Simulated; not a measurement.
**V_Ga in Ga2O3 (R-3c), charge 0**

How does the lattice of Ga2O3 (R-3c) respond to V_Ga at charge 0, and which states lie at the filling edge? The model is a cell of 80 host atoms with 1 Ga taken out.

Program: an electronic-structure code. Level of theory: plane-wave PAW DFT, PBEsol; relaxation and single points of a defect supercell. Results are calculated unless marked as measured.

### Step 1. Set-up

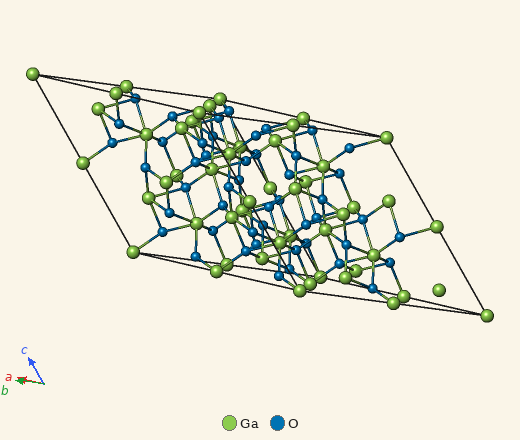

The cell as given, from a free direction (gallium green, oxygen blue). Bonds to atoms that aren't drawn are left out. Some periodic images of atoms are drawn too.

The cell holds 79 atoms: 31 Ga and 48 O. Its edges and angles: a = 10.665 Å, b = 10.665 Å, c = 10.665 Å, α = 55.9°, β = 55.9°, γ = 55.9°. It derives from Ga2O3 (space group R-3c). Nearest the centre at fractional (0.572, 0.572, 0.572): O57 at 1.93 Å, O35 at 1.93 Å, O66 at 1.93 Å, O68 at 2.08 Å, O39 at 2.08 Å, O60 at 2.08 Å, Ga73 at 2.84 Å, Ga11 at 2.95 Å.

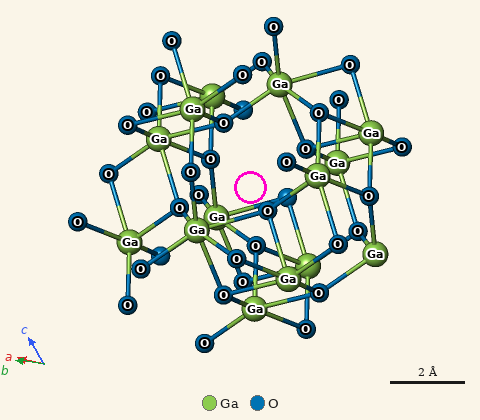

The atoms within 5 Å of the centre. A ring marks the centre wherever it is empty.

Coordinates:

```xyz
79
Lattice="5.0010 2.8873 8.9658 -5.0010 2.8873 8.9658 0.0000 -5.7747 8.9658" Properties=species:S:1:pos:R:3 pbc="T T T"
Ga    0.0000    0.0000   11.5084
Ga    0.0000    0.0000    8.6647
Ga    0.0000    0.0000    1.9403
Ga    0.0000    0.0000    4.7840
O     0.7571    1.5760    5.6036
O     0.9863   -1.4437    5.6036
O    -1.7434   -0.1323    5.6036
O    -0.7571   -1.5760    7.8451
O     1.7434    0.1323    7.8451
O    -0.9863    1.4437    7.8451
Ga    0.0000   -2.8873   15.9913
Ga    0.0000   -2.8873   13.1476
Ga    0.0000   -2.8873    6.4232
Ga    0.0000   -2.8873    9.2670
O     0.7571   -1.3114   10.0866
O     0.9863   -4.3310   10.0866
O    -1.7434   -3.0197   10.0866
O    -0.7571   -4.4633   12.3280
O     1.7434   -2.7550   12.3280
O    -0.9863   -1.4437   12.3280
Ga   -2.5005    1.4437   15.9913
Ga   -2.5005    1.4437   13.1476
Ga   -2.5005    1.4437    6.4232
Ga   -2.5005    1.4437    9.2670
O    -1.7434    3.0197   10.0866
O    -1.5142    0.0000   10.0866
O    -4.2439    1.3114   10.0866
O    -3.2576   -0.1323   12.3280
O    -0.7571    1.5760   12.3280
O    -3.4868    2.8873   12.3280
Ga   -2.5005   -1.4437   20.4742
Ga   -2.5005   -1.4437   17.6305
Ga   -2.5005   -1.4437   10.9061
Ga   -2.5005   -1.4437   13.7499
O    -1.7434    0.1323   14.5695
O    -1.5142   -2.8873   14.5695
O    -4.2439   -1.5760   14.5695
O    -3.2576   -3.0197   16.8109
O    -0.7571   -1.3114   16.8109
O    -3.4868    0.0000   16.8109
Ga    2.5005    1.4437   15.9913
Ga    2.5005    1.4437   13.1476
Ga    2.5005    1.4437    6.4232
Ga    2.5005    1.4437    9.2670
O     3.2576    3.0197   10.0866
O     3.4868    0.0000   10.0866
O     0.7571    1.3114   10.0866
O     1.7434   -0.1323   12.3280
O     4.2439    1.5760   12.3280
O     1.5142    2.8873   12.3280
Ga    2.5005   -1.4437   20.4742
Ga    2.5005   -1.4437   17.6305
Ga    2.5005   -1.4437   10.9061
Ga    2.5005   -1.4437   13.7499
O     3.2576    0.1323   14.5695
O     3.4868   -2.8873   14.5695
O     0.7571   -1.5760   14.5695
O     1.7434   -3.0197   16.8109
O     4.2439   -1.3114   16.8109
O     1.5142    0.0000   16.8109
Ga    0.0000    2.8873   20.4742
Ga    0.0000    2.8873   17.6305
Ga    0.0000    2.8873   10.9061
Ga    0.0000    2.8873   13.7499
O     0.7571    4.4633   14.5695
O     0.9863    1.4437   14.5695
O    -1.7434    2.7550   14.5695
O    -0.7571    1.3114   16.8109
O     1.7434    3.0197   16.8109
O    -0.9863    4.3310   16.8109
Ga    0.0000    0.0000   24.9572
Ga    0.0000    0.0000   22.1134
Ga    0.0000    0.0000   18.2328
O     0.7571    1.5760   19.0524
O     0.9863   -1.4437   19.0524
O    -1.7434   -0.1323   19.0524
O    -0.7571   -1.5760   21.2938
O     1.7434    0.1323   21.2938
O    -0.9863    1.4437   21.2938
```

Screening for the image-charge correction: ε∞ = (4.48, 4.48, 4.34), ε0 = (13.08, 13.08, 18.82), from a response run on this crystal (DFPT, PBEsol) at that run's own cell.

The cell's shortest repeat is 10.0 Å.

The run is spin-polarised, with the moment locked to 1 μB.

### Step 2. Geometry, PBEsol

Each atom starts 0.05 Å or so off its site in a random direction: a symmetric start keeps its symmetry, and would miss off-centre moves and Jahn–Teller distortions. Forces are taken at one point at (¼, ¼, ¼). The electron count is odd, so at least one spin is unpaired; this run locks the moment at 1 μB.

The input, q0_M1.relax/input.yaml:

```yaml
crystal:
  lattice:
    - [2.50051634, 1.4436738, 4.48291352]
    - [-2.50051634, 1.4436738, 4.48291352]
    - [0.0, -2.88734754, 4.48291354]
  atoms:
    - { symbol: Ga, position: [0.85572467, 0.85572467, 0.85572467] }
    - { symbol: Ga, position: [0.64427533, 0.64427533, 0.64427533] }
    - { symbol: Ga, position: [0.14427533, 0.14427533, 0.14427533] }
    - { symbol: Ga, position: [0.35572467, 0.35572467, 0.35572467] }
    - { symbol: O, position: [0.75, 0.4472156, 0.0527844] }
    - { symbol: O, position: [0.4472156, 0.0527844, 0.75] }
    - { symbol: O, position: [0.0527844, 0.75, 0.4472156] }
    - { symbol: O, position: [0.25, 0.5527844, 0.9472156] }
    - { symbol: O, position: [0.9472156, 0.25, 0.5527844] }
    - { symbol: O, position: [0.5527844, 0.9472156, 0.25] }
  supercell: [2, 2, 2]
  defects: [{ vacancy: 72 }]
basis:
  ecutwfc: 420
  xc_grid: 2
hamiltonian:
  xc: pbesol
  pseudopotentials: { kind: paw, paw: { folder: soft_1 }, xc_functional: pbe }
kpoints:
  mp_grid: { grid: [1, 1, 1], shift: [0.25, 0.25, 0.25] }
magnetization:
  spin_polarized: true
  initial_magnetization: 1
  spin_locking: { lock_magnetization: hard }
scf:
  occupations: { method: fixed }
  max_iter: 60
output:
  forces: true
  charged_corrections:
    epsilon: [4.48, 4.48, 4.34]
    static_epsilon: [13.08, 13.08, 18.82]
relax:
  f_tol: 0.02
  max_steps: 80
  random_displacement: { amplitude: 0.05, seed: 4987 }
checkpoint:
  write: "../q0_M1.relax.run"
  compress: false
  write_wavefunctions: true
  write_every: 100000
```

On the command line:

```
$ dft run input.yaml --threads 8 --pin off --max-ram 15073MiB --backend cpu --events-out ev --progress --plain --runs-dir out
```

Numbers of over 12 decimals in the logs are rounded to 6 here.

What it wrote:

```text
[... repeated set-up lines and file paths are left out, and long positions are rounded to six places ...]
Engine: dft, aarch64-unknown-linux-gnu
Pseudopotentials: kind: paw
Pseudopotential: Ga, paw, valence charge 13, recommended cutoff 420 eV (normal), soft_1/Ga.paw
Pseudopotential: O, paw, valence charge 6, recommended cutoff 420 eV (normal), soft_1/O.paw
Functional definition: PBEsol
  exchange = pbesol_x
  correlation = pbesol_c
Crystal: 79 atoms, lattice volume = 776.784 Å³
Basis set: ecut = 420 eV, 15215 PW (Γ), exchange–correlation on 144×144×144 points (8 copies of the dense FFT grid, shifted against one another)
Bands: 425, of which v1, the nominal top of the filled ones, is band 346 counted from 1 (345 counted from 0)
Symmetry: 1 space group operations
k-points: 1
Non-local potential: Ga, projectors of the file, l = 0: 2, l = 1: 2, l = 2: 3, l = 3: 1
Non-local potential: O, projectors of the file, l = 0: 2, l = 1: 2, l = 2: 1
PAW form: soft (Blöchl's): semilocal exchange-correlation on the pseudo side does not see the compensation charge
PAW frozen core: Ga, regenerated for the run's functional, and the local potential with it (the file was generated under x = pbe(κ = 0.804, μ = 0.219515), c = pbe(β = 0.066725))
PAW frozen core: O, regenerated for the run's functional, and the local potential with it (the file was generated under x = pbe(κ = 0.804, μ = 0.219515), c = pbe(β = 0.066725))
PAW one-centre angular grid: Ga, 590 points (default); XC on 64 Gauss nodes
PAW one-centre angular grid: O, 110 points (default); XC on 64 Gauss nodes
Initial density: superposition of atomic densities (chi_scale 0.1, normalization cell, long waves kept (reshape's long-wave potential 0.45 eV rms))
Starting moments: Σ|m| = 1 μB on 79 of 79 sites
Initial wavefunctions: pseudopotential atomic-orbital guess
Functional: x = pbesol(κ = 0.804, μ = 0.123457), c = pbesol(β = 0.046)
SCF iter   1: F=—  HF=-142996.846777 eV  |F-HF|=—  |Δ(HF+E_count)|=         —  Δρ=6.54e-2 (↑6.06e-2 ↓6.54e-2)  dr2=6.45e1  dr2_m=3.67e-1  M=1.000 μB ∫|m|=1.062 μB  β_m=0.30  ethr=3.10e-3  ⟨swp⟩=4.0  Hψ=2338  notcnv=0  defer=150
preconditioner: auto → Resta (q_TF=auto, 2.676 Å⁻¹)  ε∞=4.5  [insulator: Δε(μ)=0.177 eV  Ē_g=18.837 eV  n_scr=264 (ndim 8)  ℏωp=35.0 eV  f_vac=0.002  ε∞_Penn≈4.5]
spin=Collinear: Resta preconditioning applied to the charge; magnetization (m = ρ↑ − ρ↓) channel mixes plain (no charge-response kernel on spin).
SCF iter   2: F=—  HF=-142988.493555 eV  |F-HF|=—  |Δ(HF+E_count)|=    8.35e0  Δρ=4.99e-2 (↑4.36e-2 ↓4.99e-2)  dr2=4.57e1  dr2_m=2.89e-1  M=1.000 μB ∫|m|=1.071 μB  β_m=0.42  ethr=3.10e-3  ⟨swp⟩=2.0  Hψ=1535  notcnv=0  defer=155
SCF iter   3: F=—  HF=-142984.759181 eV  |F-HF|=—  |Δ(HF+E_count)|=    3.73e0  Δρ=3.71e-2 (↑3.11e-2 ↓3.71e-2)  dr2=2.86e1  dr2_m=3.32e-1  M=1.000 μB ∫|m|=1.117 μB  β_m=0.45  ethr=3.10e-3  ⟨swp⟩=3.0  Hψ=1530  notcnv=0  defer=155
SCF iter   4: F=—  HF=-142979.606615 eV  |F-HF|=—  |Δ(HF+E_count)|=    5.15e0  Δρ=2.18e-2 (↑1.61e-2 ↓2.18e-2)  dr2=1.22e1  dr2_m=2.51e-1  M=1.000 μB ∫|m|=1.433 μB  β_m=0.53  ethr=3.10e-3  ⟨swp⟩=2.0  Hψ=723  notcnv=0  defer=155
SCF iter   5: F=—  HF=-142980.870648 eV  |F-HF|=—  |Δ(HF+E_count)|=    1.26e0  Δρ=3.58e-2 (↑2.42e-2 ↓3.58e-2)  dr2=4.09e1  dr2_m=6.04e-1  M=1.000 μB ∫|m|=1.191 μB  β_m=0.39  ethr=1.76e-3  ⟨swp⟩=3.0  Hψ=1527  notcnv=0  defer=155  recentre
SCF iter   6: F=—  HF=-142978.901375 eV  |F-HF|=—  |Δ(HF+E_count)|=    1.97e0  Δρ=2.07e-2 (↑1.42e-2 ↓2.07e-2)  dr2=1.01e1  dr2_m=6.63e-1  M=1.000 μB ∫|m|=2.171 μB  β_m=0.30  ethr=1.76e-3  ⟨swp⟩=2.0  Hψ=1306  notcnv=0  defer=155
SCF iter   7: F=—  HF=-142978.374133 eV  |F-HF|=—  |Δ(HF+E_count)|=   5.27e-1  Δρ=1.07e-2 (↑8.50e-3 ↓1.07e-2)  dr2=2.21e0  dr2_m=1.90e-1  M=1.000 μB ∫|m|=1.802 μB  β_m=0.35  ethr=1.46e-3  ⟨swp⟩=2.0  Hψ=927  notcnv=0  defer=152
SCF iter   8: F=—  HF=-142978.334056 eV  |F-HF|=—  |Δ(HF+E_count)|=   4.01e-2  Δρ=1.43e-2 (↑5.84e-3 ↓1.43e-2)  dr2=2.60e0  dr2_m=3.92e-1  M=1.000 μB ∫|m|=2.178 μB  β_m=0.43  ethr=3.20e-4  ⟨swp⟩=2.0  Hψ=1017  notcnv=0  defer=154
SCF iter   9: F=—  HF=-142978.523890 eV  |F-HF|=—  |Δ(HF+E_count)|=   1.90e-1  Δρ=1.59e-2 (↑1.41e-2 ↓1.59e-2)  dr2=7.92e0  dr2_m=1.16e-1  M=1.000 μB ∫|m|=1.536 μB  β_m=0.17  ethr=3.20e-4  ⟨swp⟩=2.0  Hψ=1310  notcnv=0  defer=155  recentre
SCF iter  10: F=—  HF=-142978.348163 eV  |F-HF|=—  |Δ(HF+E_count)|=   1.76e-1  Δρ=9.41e-3 (↑6.78e-3 ↓9.41e-3)  dr2=7.56e-1  dr2_m=3.03e-1  M=1.000 μB ∫|m|=2.350 μB  β_m=0.26  ethr=3.20e-4  ⟨swp⟩=2.0  Hψ=827  notcnv=0  defer=155
SCF iter  11: F=—  HF=-142978.425867 eV  |F-HF|=—  |Δ(HF+E_count)|=   7.77e-2  Δρ=7.11e-3 (↑6.84e-3 ↓7.11e-3)  dr2=1.16e0  dr2_m=1.52e-1  M=1.000 μB ∫|m|=2.355 μB  β_m=0.10  ethr=1.09e-4  ⟨swp⟩=2.0  Hψ=1309  notcnv=0  defer=155
SCF iter  12: F=—  HF=-142978.464671 eV  |F-HF|=—  |Δ(HF+E_count)|=   3.88e-2  Δρ=1.14e-2 (↑4.93e-3 ↓1.14e-2)  dr2=1.82e0  dr2_m=2.24e-1  M=1.000 μB ∫|m|=2.428 μB  β_m=0.20  ethr=1.09e-4  ⟨swp⟩=2.0  Hψ=1418  notcnv=0  defer=155
SCF iter  13: F=—  HF=-142978.500021 eV  |F-HF|=—  |Δ(HF+E_count)|=   3.53e-2  Δρ=1.18e-2 (↑4.10e-3 ↓1.18e-2)  dr2=1.26e0  dr2_m=3.13e-1  M=1.000 μB ∫|m|=2.716 μB  β_m=0.29  ethr=1.09e-4  ⟨swp⟩=2.0  Hψ=818  notcnv=0  defer=154
[...]
greatest PAW one-centre occupation: 0.998 electrons in one spin orbital (limit 2), on the Ga atom at site 72 (counted from 0), in its partial waves of l = 2
relax step   1: F+E_penalty+E_count = -142978.52184408 eV  Δ(F+E_penalty+E_count) = +0.000e0 eV  max|allowed force component| = 2.093e0 eV/Å  Δτ_max = 0.0000 Å  (39 SCF iters, dr2 threshold 1.00e-5 eV, accepted)
[...]
relax step   2: F+E_penalty+E_count = -142980.18560214 eV  Δ(F+E_penalty+E_count) = -1.664e0 eV  max|allowed force component| = 1.370e0 eV/Å  Δτ_max = 0.1416 Å  (16 SCF iters, dr2 threshold 1.00e-4 eV, accepted)
relax step   3: F+E_penalty+E_count = -142980.95095118 eV  Δ(F+E_penalty+E_count) = -7.653e-1 eV  max|allowed force component| = 1.467e-1 eV/Å  Δτ_max = 0.1175 Å  (16 SCF iters, dr2 threshold 1.00e-4 eV, accepted)
relax step   4: F+E_penalty+E_count = -142980.96556706 eV  Δ(F+E_penalty+E_count) = -1.462e-2 eV  max|allowed force component| = 1.877e-1 eV/Å  Δτ_max = 0.0498 Å  (22 SCF iters, dr2 threshold 1.34e-6 eV, accepted)
relax step   5: F+E_penalty+E_count = -142980.98229582 eV  Δ(F+E_penalty+E_count) = -1.673e-2 eV  max|allowed force component| = 7.857e-2 eV/Å  Δτ_max = 0.0249 Å  (22 SCF iters, dr2 threshold 2.20e-6 eV, accepted)
relax step   6: F+E_penalty+E_count = -142980.98522627 eV  Δ(F+E_penalty+E_count) = -2.930e-3 eV  max|allowed force component| = 2.916e-2 eV/Å  Δτ_max = 0.0067 Å  (15 SCF iters, dr2 threshold 1.08e-6 eV, accepted)
relax step   7: F+E_penalty+E_count = -142980.98570533 eV  Δ(F+E_penalty+E_count) = -4.791e-4 eV  max|allowed force component| = 2.507e-2 eV/Å  Δτ_max = 0.0062 Å  (15 SCF iters, accepted)
[...]
relax step   8: F+E_penalty+E_count = -142980.98605918 eV  Δ(F+E_penalty+E_count) = -3.539e-4 eV  max|allowed force component| = 6.785e-3 eV/Å  Δτ_max = 0.0028 Å  (15 SCF iters, accepted)
NSCF: frozen V_eff on 1 k-points
the band table was solved once a step of the walk had ended and its energy, with any forces and stress, was formed, with the checks that follow a solve (3235 applications of the Hamiltonian). They found nothing against the state; [...]
SCF converged after 15 iterations
Stability checked in part: among states of this total moment the steps that led to this state did not find it unstable. No probe was made; neither looks for a lower state of another moment (fixed_total_moment; see scf.lower_state_search)
Magnetization: 1.0000 μB (346.0000 up, 345.0000 down)
Absolute magnetization: 2.9587 μB (∫|ρ↑−ρ↓|, with the PAW one-centre terms)
Spin contamination: 0.9748 ħ² per cell (⟨S²⟩ above its minimum at these occupations)
Per-site moments (μB) at R_I (Å): [(-9.369076373766714e-5, 0.795261), (0.000300779, 0.795809), (-6.109681154025946e-5, 0.792213), [... 76 left out ...]
Free energy (F): -142980.986059 eV
Harris-Foulkes:  -142980.986059 eV  (|F-HF|=1.56e-8)
Internal energy: -142980.986059 eV  (E = F + TS)
E sigma→0 (E₀):  -142980.986059 eV
Fermi energy:    8.674422 (↑ 8.600893, ↓ 8.674422) eV
--- Per-component energies (eV) ---
  E_band       = -293.898254
  E_kinetic    = 11580.571090
  E_local      = -52176.965440  (includes V_loc(G=0)·N_el)
  E_nonlocal   = -121.403982
  E_hartree    = 30863.405737
  E_xc         = -5300.347502
  E_vxc        = -6052.122630  (∫ρ·V_xc dr)
  E_paw        = -68368.578826  (= ΣΔE_a)
  E_vpaw       = -15250.820695  (= ΣTr[D̂ρ^β])
  E_aug_tail   = 0.031625  (compensation charges beyond the density's cutoff)
  E_ewald      = -59486.144933
  E_core_change = 28.446172  (= ΣΔE_core)
  E_smearing   = -0.000000  (= −TS)
  E_closure    = -0.000000  (closes the sum)
  Σ components = -142980.986059   (vs F -142980.986059, Δ=0.00e0)
--- Forces (eV/Å), atoms counted from 1 ---
  atom   1  Ga    -0.00061073     0.00052684    -0.00435102
  atom   2  Ga    -0.00189287     0.00151856     0.00059231
  [... 8 atoms left out ...]
  atom  11  Ga     0.00531420     0.00020762     0.00532570
  [... 9 atoms left out ...]
  atom  21  Ga     0.00455010     0.00268143     0.00275902
  [... 13 atoms left out ...]
  atom  35  O     -0.00259217    -0.00129504     0.00041379
  [... 3 atoms left out ...]
  atom  39  O     -0.00469957    -0.00324901     0.00476657
  [... 1 atom left out ...]
  atom  41  Ga     0.00233809     0.00678504     0.00225113
  [... 15 atoms left out ...]
  atom  57  O      0.00526944    -0.00073979    -0.00065172
  [... 2 atoms left out ...]
  atom  60  O     -0.00065094    -0.00515277    -0.00305068
  [... 5 atoms left out ...]
  atom  66  O      0.00043764    -0.00087629     0.00095536
  [... 1 atom left out ...]
  atom  68  O     -0.00363682     0.00477384    -0.00428706
  [... 4 atoms left out ...]
  atom  73  Ga    -0.00185293    -0.00017308    -0.00625873
  [... 6 atoms left out ...]
  max |Σ_I F_I| component: 3.63e-5 eV/Å
--- Band table (eV) ---
  k-point 0 ↑: bands = ["-10.2841", "-9.8274", "-9.5418", "-9.4896", [... 417 left out ...] "20.3518", "20.3582", "20.4377", "20.4683"]
  k-point 0 ↓: bands = ["-10.2587", "-9.7902", "-9.4856", "-9.4563", [... 417 left out ...] "20.3518", "20.3699", "20.4412", "20.4755"]
--- Relaxed structure (8 steps of the walk, 8 accepted, 0 SCFs on fresh bases) ---
  F+E_penalty+E_count = -142980.98605918 eV   max|allowed force component| = 6.785e-3 eV/Å
  atoms:
    - { symbol: Ga, position: [0.427768, 0.427353, 0.428173] }
    - { symbol: Ga, position: [0.320205, 0.322541, 0.320464] }
    [... 8 atoms left out ...]
    - { symbol: Ga, position: [0.431402, 0.437468, 0.913808] }
    [... 9 atoms left out ...]
    - { symbol: Ga, position: [0.434714, 0.919522, 0.430680] }
    [... 13 atoms left out ...]
    - { symbol: O, position: [0.355677, 0.744544, 0.522211] }
    [... 3 atoms left out ...]
    - { symbol: O, position: [0.469428, 0.633356, 0.782897] }
    [... 1 atom left out ...]
    - { symbol: Ga, position: [0.915880, 0.431081, 0.434966] }
    [... 15 atoms left out ...]
    - { symbol: O, position: [0.521029, 0.360519, 0.738453] }
    [... 2 atoms left out ...]
    - { symbol: O, position: [0.791616, 0.471628, 0.629546] }
    [... 5 atoms left out ...]
    - { symbol: O, position: [0.738750, 0.518604, 0.362460] }
    [... 1 atom left out ...]
    - { symbol: O, position: [0.631343, 0.790018, 0.469078] }
    [... 4 atoms left out ...]
    - { symbol: Ga, position: [0.673086, 0.674610, 0.673508] }
    [... 6 atoms left out ...]
```

Wall time 5.4 min (8 threads of Arm Neoverse V1, shared host); peak memory 4 GiB; 41 min of CPU time.

Step by step:

| step | energy less that of the first step (eV) | largest force component (eV/Å) |
| --- | --- | --- |
| 1 | 0.0000 | 2.0929 |
| 2 | -1.6638 | 1.3699 |
| 3 | -2.4291 | 0.1467 |
| 4 | -2.4437 | 0.1877 |
| 5 | -2.4605 | 0.0786 |
| 6 | -2.4634 | 0.0292 |
| 7 | -2.4639 | 0.0251 |
| 8 | -2.4642 | 0.0068 |

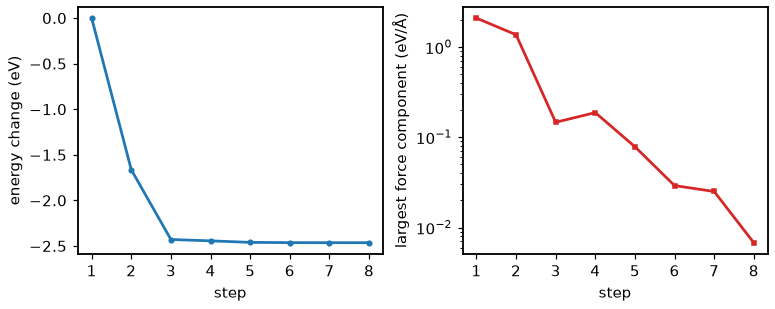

Energy and largest force along the relaxation.

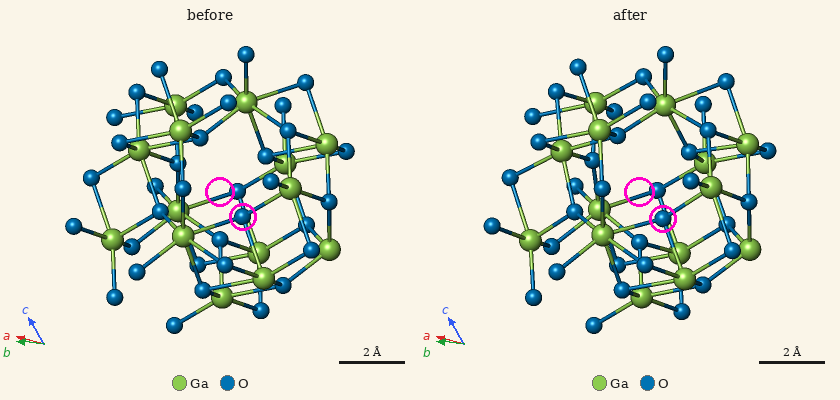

Before and after: the atoms that start within 5 Å of the centre. O35, which moves most, is ringed if it is among them. A ring with no atom in it marks the empty centre.

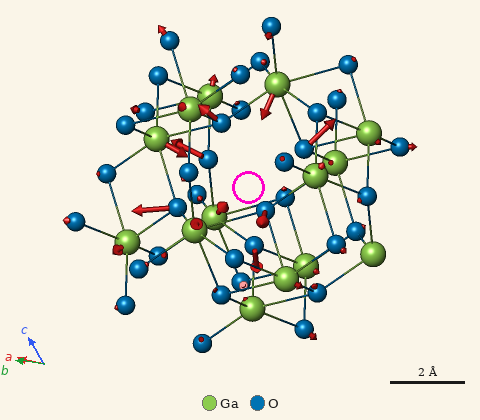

Displacements in the relaxation from the typed sites near the centre, exaggerated, the mean shift taken out; the longest in the cell stands for 0.20 Å. A ring marks the centre wherever it is empty.

The atoms that moved most (Å, from the sites as typed, ahead of the random displacement, the mean shift of all atoms taken out):

| atom | dx | dy | dz | length |
| --- | --- | --- | --- | --- |
| O35 | -0.197 | 0.030 | -0.025 | 0.201 |
| O60 | 0.090 | 0.013 | 0.158 | 0.182 |
| O68 | -0.032 | 0.085 | 0.137 | 0.164 |
| O66 | 0.119 | 0.095 | -0.048 | 0.159 |
| O57 | 0.050 | -0.142 | -0.046 | 0.157 |
| Ga11 | -0.026 | 0.120 | -0.010 | 0.124 |
| O39 | -0.059 | -0.024 | 0.094 | 0.114 |
| Ga73 | -0.004 | 0.003 | -0.113 | 0.113 |

The largest force component ends at 0.0068 eV/Å, within the tolerance of 0.02 eV/Å. The energy fell by 2.46 eV, counted from the randomly displaced start.

Neighbours of the ideal centre at the end:

| atom | distance (Å) |
| --- | --- |
| O66 | 2.080 |
| O57 | 2.085 |
| O35 | 2.126 |
| O39 | 2.182 |
| O68 | 2.238 |
| O60 | 2.250 |
| Ga73 | 2.733 |
| Ga11 | 2.831 |
| Ga41 | 2.850 |
| Ga21 | 2.878 |

(Continued in part 2 of 2.)

[Logs are printed without paths, hosts, clocks, repeated set-up lines and the standing remarks that a program may print on its own settings, such as how far it seeks lower states.]

[Hosts, paths, dates, database ids (printed as entryN), source tags and the programs' standing remarks are cut or masked in the printed files.]

[A defect's name tells the site on which it was built; relaxed atoms can leave that site.]

[For some hosts the program warned that the k-mesh of the response run may be too coarse for force constants and the static dielectric constant; such warnings are not shown here.]
